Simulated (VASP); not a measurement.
# ZnO: density of states

Zincite (ZnO), hexagonal, space group P6₃mc (No. 186), a = 3.234 Å and c = 5.207 Å. Computed with r²SCAN+rVV10 in VASP (12 × 12 × 7 k-points). The cell was relaxed with r²SCAN+rVV10. Zero is the top of the valence band.

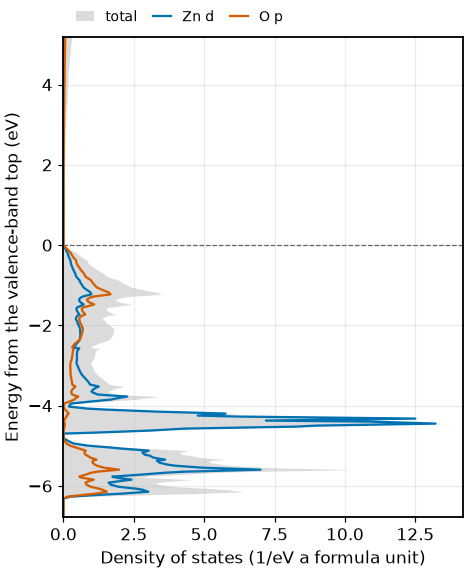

On the mesh of the run the filled and the empty states are 1.18 eV apart. The filled states reach without a break from zero down to about −4.7 eV and hold about 10.2 electrons a formula unit; taken together they are mostly Zn d (about 65 %), then O p (20 %). The uppermost eV alone is a mix of O p (50 %) and Zn d (30 %). Below them, between −6.3 and −4.8 eV, lie states for 6 electrons: mostly Zn d (about 60 %), then O p (20 %). r²SCAN puts such filled d levels too high, by one to three eV. The run's other about 1.8 electrons a formula unit lie deeper. Gaps from r²SCAN tend to fall short of measured ones. Just above the gap the states are so sparse that the curve seems empty up to about 3.1 eV. Shares are parts of the total, and like the curves by orbital they count only what lies inside spheres round the atoms.

Measured cost: 2.5 min on 4 MPI ranks of AMD EPYC 7R43 (Zen 3), shared host (VASP, SCF and DOS, r2SCAN+rVV10, ZnO, 4 atoms, k-mesh 12×12×7, cutoff 520 eV).
